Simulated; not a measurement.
# SiO2 (P3_121): the host for defect calculations

Before any defect goes in: SiO2 (P3_121) at rest, and how it screens a charge.

Calculated with an electronic-structure code; plane-wave PAW DFT, PBEsol; relaxation of the host's cell and atoms; PAW set soft_1, in the first sound run; inputs show where later runs differ.

## 1. Set-up

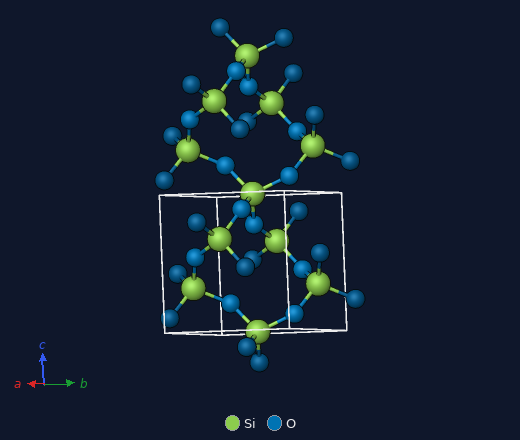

Start, viewed slightly off an axis; silicon green, oxygen blue. 1×1×2 cells are drawn. Some periodic images of atoms are drawn too.

## 2. Host cell relaxation

Cell and atoms are relaxed together, until forces and stress fall under their thresholds.

Contents of cell/input.yaml:

```yaml
crystal:
  lattice:
    - [4.9149662, 0.0, 0.0]
    - [-2.4574831, 4.2564856, 0.0]
    - [0.0, 0.0, 5.4313011]
  atoms:
    - { symbol: Si, position: [0.53108859, 0.53108859, 0.0] }
    - { symbol: Si, position: [0.0, 0.46891141, 0.66666667] }
    - { symbol: Si, position: [0.46891141, 0.0, 0.33333333] }
    - { symbol: O, position: [0.26922311, 0.41339429, 0.78489098] }
    - { symbol: O, position: [0.58660571, 0.85582882, 0.11822431] }
    - { symbol: O, position: [0.14417118, 0.73077689, 0.45155765] }
    - { symbol: O, position: [0.41339429, 0.26922311, 0.21510902] }
    - { symbol: O, position: [0.73077689, 0.14417118, 0.54844235] }
    - { symbol: O, position: [0.85582882, 0.58660571, 0.88177569] }
basis:
  ecutwfc: 420
  xc_grid: 2
hamiltonian:
  xc: pbesol
  pseudopotentials: { kind: paw, paw: { folder: soft_1 }, xc_functional: pbe }
kpoints:
  mp_grid: { grid: [7, 7, 5] }
scf:
  occupations: { method: fixed }
  max_iter: 100
relax:
  f_tol: 0.005
  max_steps: 60
  cell: {}
output:
  forces: true
  stress: true
checkpoint:
  write: "../cell.run"
  compress: false
  write_wavefunctions: false
  write_every: 100000
```

Launch:

```bash
$ dft run input.yaml --threads 32 --pin off --max-ram 84787MiB --backend cuda --events-out ev --progress --plain --runs-dir out --max-vram 78GiB
```

Numbers of over 12 decimals in the logs are rounded to 6 here.

The log of the run:

```text
[... repeated set-up lines and file paths are left out, and long positions are rounded to six places ...]
Engine: dft, aarch64-unknown-linux-gnu
Pseudopotentials: kind: paw
Pseudopotential: Si, paw, valence charge 4, recommended cutoff 420 eV (normal), soft_1/Si.paw
Pseudopotential: O, paw, valence charge 6, recommended cutoff 420 eV (normal), soft_1/O.paw
Functional definition: PBEsol
  exchange = pbesol_x
  correlation = pbesol_c
[...]
Crystal: 9 atoms, lattice volume = 113.625 Å³
Basis set: ecut = 420 eV, 2209 PW (Γ), exchange–correlation on 72×72×80 points (8 copies of the dense FFT grid, shifted against one another)
Bands: 33, of which v1, the nominal top of the filled ones, is band 24 counted from 1 (23 counted from 0)
Symmetry: 6 space group operations
Space group: P3121 (ITA 152), of the structure as read, at distance tolerance 4.8e-5 Å
k-points: 32 of 245 (time reversal used)
Non-local potential: Si, projectors of the file, l = 0: 2, l = 1: 2, l = 2: 1
Non-local potential: O, projectors of the file, l = 0: 2, l = 1: 2, l = 2: 1
PAW form: soft (Blöchl's): semilocal exchange-correlation on the pseudo side does not see the compensation charge
PAW frozen core: Si, regenerated for the run's functional, and the local potential with it (the file was generated under x = pbe(κ = 0.804, μ = 0.219515), c = pbe(β = 0.066725))
PAW frozen core: O, regenerated for the run's functional, and the local potential with it (the file was generated under x = pbe(κ = 0.804, μ = 0.219515), c = pbe(β = 0.066725))
PAW one-centre angular grid: Si, 110 points (default); XC on 64 Gauss nodes
PAW one-centre angular grid: O, 110 points (default); XC on 64 Gauss nodes
Initial density: superposition of atomic densities (chi_scale 0.1, normalization cell, long waves kept (reshape's long-wave potential 0.01 eV rms))
Initial wavefunctions: pseudopotential atomic-orbital guess
[...]
Functional: x = pbesol(κ = 0.804, μ = 0.123457), c = pbesol(β = 0.046)
SCF iter   1: F=—  HF=-5244.301008 eV  |Δ(HF+E_count)|=         —  Δρ=1.24e-1  dr2=1.57e1  Hψ=4736
preconditioner: auto → Resta (q_TF=auto, 2.363 Å⁻¹)  ε∞=2.8  [insulator: Δε(μ)=7.128 eV  Ē_g=17.996 eV  n_scr=22 (ndim 8)  ℏωp=24.1 eV  f_vac=0.003  ε∞_Penn≈2.8]
SCF iter   2: F=—  HF=-5239.959281 eV  |Δ(HF+E_count)|=    4.34e0  Δρ=4.29e-2  dr2=8.81e-1  Hψ=2364
SCF iter   3: F=—  HF=-5239.861956 eV  |Δ(HF+E_count)|=   9.73e-2  Δρ=2.05e-2  dr2=2.69e-1  Hψ=988
automatic band count: iteration 3 solves 29 bands in place of 33: the levels show a gap, and the empty bands left out lie too high to hold charge; the band table lists the bands solved (type scf.n_extra_bands for more)
[...]
SCF 1 converged in 8 iterations: F = -5239.861946 eV  dr2 = 1.07e-8
  greatest PAW one-centre occupation: 0.859 electrons in one spin orbital (limit 2), on the O atom at site 6 (counted from 0), in its partial waves of l = 0
relax step   1: F+E_penalty+E_count = -5239.86194633 eV  Δ(F+E_penalty+E_count) = +0.000e0 eV  max|allowed force component| = 1.634e-1 eV/Å  Δτ_max = 0.0000 Å  P = +2.724 GPa  Ω = 113.625 Å³  (8 SCF iters, dr2 threshold 1.00e-7 eV, accepted)
[... the SCF cycles and remarks between the steps are left out from here to the last step ...]
relax step   2: F+E_penalty+E_count = -5239.86996661 eV  Δ(F+E_penalty+E_count) = -8.020e-3 eV  max|allowed force component| = 1.015e-1 eV/Å  Δτ_max = 0.0017 Å  P = +1.424 GPa  Ω = 114.405 Å³  energy of the carried Pulay correction = -1.927e-3 eV  (5 SCF iters, dr2 threshold 9.00e-7 eV, accepted)
[...]
Crystal: 9 atoms, lattice volume = 115.270 Å³
Basis set: ecut = 420 eV, 2221 PW (Γ), exchange–correlation on 72×72×80 points (8 copies of the dense FFT grid, shifted against one another)
[...]
SCF 3 converged in 5 iterations: F = -5239.872092 eV  dr2 = 6.03e-8
[...]
SCF 4 converged in 5 iterations: F = -5239.872793 eV  dr2 = 2.54e-8
[...]
SCF 5 converged in 5 iterations: F = -5239.872640 eV  dr2 = 5.49e-9
[...]
SCF 6 converged in 5 iterations: F = -5239.876789 eV  dr2 = 5.24e-11
[...]
SCF 7 converged in 5 iterations: F = -5239.876378 eV  dr2 = 8.45e-9
[...]
iter 1 solved again at ethr=2.26e-7 eV; its pass at ethr=3.10e-3 eV (dr2=1.08e-4 eV) is discarded
SCF iter   1: F=—  HF=-5239.876882 eV  |Δ(HF+E_count)|=         —  Δρ=1.51e-5  dr2=4.29e-8  Hψ=7648
eigensolver tolerance schedule: the retry pair's looser diagonalisation over-reported the residual by 2522.18 of it (diagonalisation noise at 0.22 of the residual, at the tolerance the schedule requests for it); [...]
[...]
SCF iter   2: F=—  HF=-5239.876985 eV  |Δ(HF+E_count)|=   1.03e-4  Δρ=7.24e-6  dr2=1.24e-8  Hψ=2454
SCF iter   3: F=—  HF=-5239.876985 eV  |Δ(HF+E_count)|=   2.08e-8  Δρ=2.08e-6  dr2=1.66e-9  Hψ=1522
SCF iter   4: F=—  HF=-5239.876985 eV  |Δ(HF+E_count)|=   1.74e-9  Δρ=3.49e-7  dr2=1.73e-10  Hψ=1514
SCF iter   5: F=-5239.876985 eV  HF=-5239.876985 eV  |Δ(HF+E_count)|=  2.15e-10  Δρ=1.08e-7  dr2=1.46e-11  Hψ=7011
SCF 8 converged in 5 iterations: F = -5239.876985 eV  dr2 = 1.46e-11
relax step   8: F+E_penalty+E_count = -5239.87698502 eV  Δ(F+E_penalty+E_count) = -6.072e-4 eV  max|allowed force component| = 8.224e-4 eV/Å  Δτ_max = 0.0000 Å  P = +0.012 GPa  Ω = 115.390 Å³  stress off target by 1.44e-2 GPa  SCF on the basis re-selected at this cell (its energy is not comparable with the rows above)  (5 SCF iters)
basis re-selected at this cell: Δ(F+E_penalty+E_count) = -6.072e-4 eV, ΔP = +0.004 GPa vs the last step (what re-selecting the basis moved, of the pressure what is left beyond the Pulay correction that the steps carried, after the strain that the cell walked [...]
SCF converged after 5 iterations
Free energy (F): -5239.876985 eV
Harris-Foulkes:  -5239.876985 eV  (|F-HF|=1.64e-11)
Internal energy: -5239.876985 eV  (E = F + TS)
E sigma→0 (E₀):  -5239.876985 eV
Fermi energy:    2.239612 eV
--- Per-component energies (eV) ---
  E_band       = -216.791675
  E_kinetic    = 1161.509028
  E_local      = -2937.309623  (includes V_loc(G=0)·N_el)
  E_nonlocal   = 382.533089
  E_hartree    = 1070.687601
  E_xc         = -594.901935
  E_vxc        = -691.576569  (∫ρ·V_xc dr)
  E_paw        = -2441.938790  (= ΣΔE_a)
  E_vpaw       = -273.327802  (= ΣTr[D̂ρ^β])
  E_aug_tail   = 0.005017  (compensation charges beyond the density's cutoff)
  E_ewald      = -1880.767780
  E_core_change = 0.306410  (= ΣΔE_core)
  E_smearing   = -0.000000  (= −TS)
  E_closure    = 0.000000  (closes the sum)
  Σ components = -5239.876985   (vs F -5239.876985, Δ=0.00e0)
--- Forces (eV/Å), atoms counted from 1 ---
  atom   1  Si    -0.00011047    -0.00019133    -0.00000000
  atom   2  Si    -0.00011047     0.00019133     0.00000000
  atom   3  Si     0.00022093     0.00000000     0.00000000
  atom   4  O      0.00043003    -0.00004841     0.00082243
  atom   5  O     -0.00017309     0.00039662     0.00082243
  atom   6  O     -0.00025694    -0.00034821     0.00082243
  [... 3 more lines of this table ...]
  max |Σ_I F_I| component: 3.00e-17 eV/Å
--- Stress (GPa, compression-positive) ---
        0.014450       0.000000       0.000000
        0.000000       0.014450       0.000000
        0.000000       0.000000       0.008183
  P = ⅓ Tr σ = 0.0124 GPa (0.124 kbar)
--- Band table (eV; the first three rows and the last of 32) ---
  k-point 0: bands = ["-17.0024", "-15.4924", "-15.4924", "-14.8495", "-14.8308", "-14.8308", "-5.9555", "-5.9555", "-3.1288", "-3.1232", [... rest cut ...]
  k-point 1: bands = ["-16.9252", "-15.9332", "-15.1155", "-14.8492", "-14.8397", "-14.8205", "-6.6225", "-5.1329", "-3.2865", "-3.1777", [... rest cut ...]
--- Relaxed structure (6 steps of the walk, 6 accepted, 2 SCFs on fresh bases) ---
  F+E_penalty+E_count = -5239.87698502 eV   max|allowed force component| = 8.224e-4 eV/Å   (the final SCF, on the basis selected at the relaxed cell)
  cell:  # Å, volume = 115.3897 Å³
    - [4.948414, 0, 3.1467769547728414e-18]
    - [-2.474207, 4.285452, -1.5733884773864207e-18]
    - [3.4773572017044256e-18, 0, 5.441322]
  atoms:
    - { symbol: Si, position: [0.529715, 0.529715, 0] }
    - { symbol: Si, position: [2.7287094550676746e-17, 0.470285, 0.666667] }
    - { symbol: Si, position: [0.470285, 0, 0.333333] }
    - { symbol: O, position: [0.267082, 0.412487, 0.785389] }
    - { symbol: O, position: [0.587513, 0.854595, 0.118722] }
    - { symbol: O, position: [0.145405, 0.732918, 0.452055] }
  [... 3 more lines of this table ...]
```

It took 3.7 s on 1 × NVIDIA GB200 with 32 threads of Arm Neoverse V2, shared host; peak memory 0.9 GiB.

Step by step:

| step | energy less that of the first step (eV) | largest force component (eV/Å) | pressure (GPa) | volume (Å³) |
| --- | --- | --- | --- | --- |
| 1 | 0.0000 | 0.1634 | 2.72 | 113.63 |
| 2 | -0.0080 | 0.1015 | 1.42 | 114.41 |
| 3 | -0.0101 | 0.0292 | -0.01 | 115.27 |
| 4 | -0.0108 | 0.0120 | 0.00 | 115.13 |
| 5 | -0.0107 | 0.0013 | 0.00 | 115.20 |
| 6 | -0.0148 | 0.0014 | 0.07 | 115.20 |
| 7 | -0.0144 | 0.0008 | 0.01 | 115.39 |
| 8* | -0.0150 | 0.0008 | 0.01 | 115.39 |

Relaxation steps marked * repeat the geometry before them on a plane-wave basis chosen anew for their cell, so energy and pressure can jump there. The log counts 2 steps on a newly chosen plane-wave basis, not all of them marked here; energy and pressure can jump at such steps.

The run keeps the 6 symmetry operations that it works with, so distortions that break them were not tested.

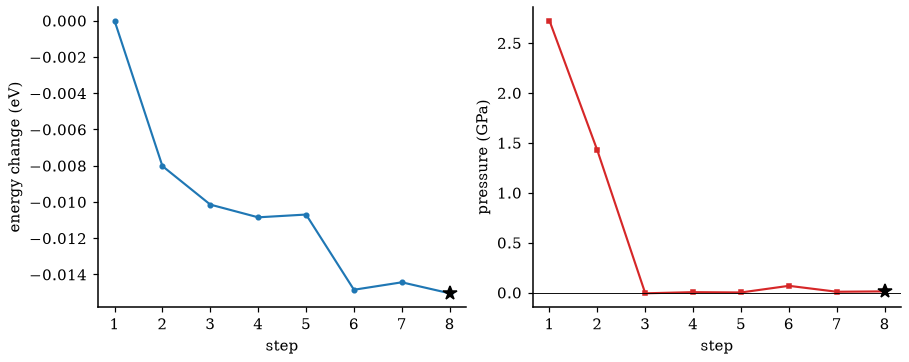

Energy and pressure along the relaxation. Stars mark steps on a basis chosen anew.

| conventional cell, symmetrised | before | after | change |
| --- | --- | --- | --- |
| a (Å) | 4.915 | 4.948 | +0.7 % |
| b (Å) | 4.915 | 4.948 | +0.7 % |
| c (Å) | 5.431 | 5.441 | +0.2 % |
| volume (Å³/atom) | 12.63 | 12.82 | +1.6 % |

This step gave:

```
pressure : 0.01236 GPa
```

The relaxation ends with a largest force component of 8.2e-4 eV/Å and a pressure of 0.01 GPa.

## 3. Dielectric tensors of the host

The response to a uniform electric field gives the electronic dielectric tensor.

This step: plane-wave PAW DFPT, PBEsol; dielectric tensors, Born charges and zone-centre modes of the host; PAW set soft_1.

Contents of eps/input.yaml:

```yaml
crystal:
  lattice:
    - [4.9484137309, 0.0, 0.0]
    - [-2.4742068654, 4.2854519994, 0.0]
    - [0.0, 0.0, 5.4413216671]
  atoms:
    - { symbol: Si, position: [0.5297148839, 0.5297148839, 0.0] }
    - { symbol: Si, position: [0.0, 0.4702851161, 0.6666666667] }
    - { symbol: Si, position: [0.4702851161, 0.0, 0.3333333333] }
    - { symbol: O, position: [0.2670818754, 0.4124867885, 0.7853886872] }
    - { symbol: O, position: [0.5875132115, 0.8545950869, 0.1187220206] }
    - { symbol: O, position: [0.1454049131, 0.7329181246, 0.4520553539] }
    - { symbol: O, position: [0.4124867885, 0.2670818754, 0.2146113128] }
    - { symbol: O, position: [0.7329181246, 0.1454049131, 0.5479446461] }
    - { symbol: O, position: [0.8545950869, 0.5875132115, 0.8812779794] }
basis:
  ecutwfc: 420
hamiltonian:
  xc: pbesol
  pseudopotentials: { kind: paw, paw: { folder: soft_1 }, xc_functional: pbe }
kpoints:
  mp_grid: { grid: [6, 6, 5] }
scf:
  occupations: { method: fixed }
  max_iter: 100
phonons:
  method: dfpt
  dielectric: true
  rigid_motions: translations
```

The log of the run:

```text
[...]
Crystal: 9 atoms, lattice volume = 115.390 Å³
Basis set: ecut = 420 eV, 2221 PW (Γ), exchange–correlation on 72×72×96 points (8 copies of the dense FFT grid, shifted against one another)
Bands: 33, of which v1, the nominal top of the filled ones, is band 24 counted from 1 (23 counted from 0)
Symmetry: 6 space group operations
k-points: 92 of 180 (irreducible under 1 space group operation, time reversal used)
[...]
SCF iter   1: F=—  HF=-5244.198598 eV  |Δ(HF+E_count)|=         —  Δρ=1.21e-1  dr2=1.54e1  Hψ=13698
[...]
SCF iter   6: F=—  HF=-5239.876814 eV  |Δ(HF+E_count)|=   2.89e-4  Δρ=8.83e-5  dr2=1.40e-5  Hψ=4648
[...]
SCF iter   8: F=—  HF=-5239.876948 eV  |Δ(HF+E_count)|=   1.16e-4  Δρ=2.83e-6  dr2=1.03e-8  Hψ=5235
[...]
SCF iter  10: F=-5239.876948 eV  HF=-5239.876948 eV  |Δ(HF+E_count)|=  2.51e-10  Δρ=8.50e-8  dr2=7.08e-12  Hψ=24751
SCF 1 converged in 10 iterations: F = -5239.876948 eV  dr2 = 7.08e-12
[...]
the response reads at least the filled bands of the reference SCF and the lowest empty band at each k-point, and that SCF's band table does not vouch for those bands. The notice of the band table in this run's record says why
[...]
NSCF: frozen V_eff on 1 k-points
[...]
NSCF: frozen V_eff on 27 k-points, pencils in batches of 32, up to order 132
[...]
DFPT response loops at q = (0, 0, 0) (fractional): preconditioner auto → none (the input reference at scf.mixing.eps_inf says where Resta's filter doesn't serve); β = 0.50; Anderson in place of MSR1; [...]
[...]
DFPT response loops at Γ: preconditioner auto → none (the input reference at scf.mixing.eps_inf says where Resta's filter doesn't serve); β = 0.50; Broyden in place of MSR1
SCF converged after 10 iterations
[...]
0.000000     2.143531     0.000000
       -0.000000     0.000000     2.332910
  softest optical mode at Γ: 120.51 cm⁻¹; the repairs (sum rule, projections) moved no ω² at Γ by more than (2.21 cm⁻¹)²
  Born effective charges Z* (e; rows j = field, columns β = displacement):
    site 0:
         3.50631   -0.29404    0.27070
        -0.29404    3.16679   -0.15629
        -0.23283    0.13442    3.45545
    site 1:
         3.50631    0.29404   -0.27070
         0.29404    3.16679   -0.15629
         0.23283    0.13442    3.45545
    site 2:
         2.99703    0.00000    0.00000
         0.00000    3.67608    0.31257
        -0.00000   -0.26885    3.45545
    site 3:
        -2.28883   -0.08201   -0.81960
        -0.02996   -1.04773   -0.06594
        -0.82362   -0.13825   -1.72773
    site 4:
        -1.40649    0.53938    0.46691
         0.59143   -1.93007   -0.67683
         0.53154   -0.64416   -1.72773
    site 5:
        -1.30952   -0.53545    0.35270
        -0.48339   -2.02704    0.74277
         0.29208    0.78240   -1.72773
    site 6:
        -1.30952    0.53545   -0.35270
         0.48339   -2.02704    0.74277
        -0.29208    0.78240   -1.72773
    site 7:
        -1.40649   -0.53938   -0.46691
        -0.59143   -1.93007   -0.67683
        -0.53154   -0.64416   -1.72773
    site 8:
        -2.28883    0.08201    0.81960
         0.02996   -1.04773   -0.06594
         0.82362   -0.13825   -1.72773
  Z* charge neutrality: 1.904e-5 e pre-enforcement
  k-mesh period / interband length: 27.2 Å / 0.99 Å = 27.61 at k = (0.0000, 0.0000, 0.0000), direct gap 6.033 eV — 14 or more, which is no proof of convergence
  optical modes at Γ without the LO–TO term, one row a degenerate level:
      ω (cm⁻¹)  modes    IR ((D/Å)²/amu)
        120.51      2             0.0010
        196.96      1             0.0000
        248.48      2             0.4034
        335.14      1             0.0000
        340.20      1             4.6221
        370.45      2             5.7750
        420.87      2            16.0035
        441.19      1             0.0000
        465.39      1             8.6164
        675.05      2             1.2200
        756.65      1             3.4125
[...]
optical modes at Γ + LO–TO along q̂ = [1.0000, 0.0000, 0.0000]:
      ω (cm⁻¹)  modes    IR ((D/Å)²/amu)
[...]
optical modes at Γ + LO–TO along q̂ = [0.0000, 1.0000, 0.0000]:
      ω (cm⁻¹)  modes    IR ((D/Å)²/amu)
[...]
optical modes at Γ + LO–TO along q̂ = [0.0000, 0.0000, 1.0000]:
      ω (cm⁻¹)  modes    IR ((D/Å)²/amu)
[...]
362.76      1             0.9464
        370.45      2             5.7750
        420.87      2            16.0035
        441.19      1             0.0000
        516.87      1             5.0599
        675.05      2             1.2200
        768.39      1             1.7067
        776.13      2             6.7693
       1043.92      2            85.1675
       1060.83      1             0.0000
       1135.31      2             1.0783
       1213.32      1            53.7517
```

Wall time 10 s (1 × NVIDIA GB200 with 32 threads); peak memory 1.9 GiB; 93 s of CPU time.

The column dr2 measures how far the density is from self-consistency, as an energy; F and HF (Harris–Foulkes) agree once it is small.

Electronic dielectric tensor:

```
2.49 0.00 0.00
0.00 2.49 0.00
0.00 0.00 2.52
```

Static dielectric tensor:

```
4.63 0.00 0.00
0.00 4.63 0.00
0.00 0.00 4.85
```

The principal values of the electronic dielectric tensor are 2.49, 2.49 and 2.52. The principal values of the static dielectric tensor are 4.63, 4.63 and 4.85.

(Continued in part 2 of 2.)

[Logs are printed without paths, hosts, clocks, repeated set-up lines and the standing remarks that a program may print on its own settings, such as how far it seeks lower states.]

[Hosts, paths, dates, database ids (printed as entryN), source tags and the programs' standing remarks are cut or masked in the printed files.]

[Runs of the host that timed out are not shown.]

[For some hosts the program warned that the k-mesh of the response run may be too coarse for force constants and the static dielectric constant; such warnings are not always shown.]
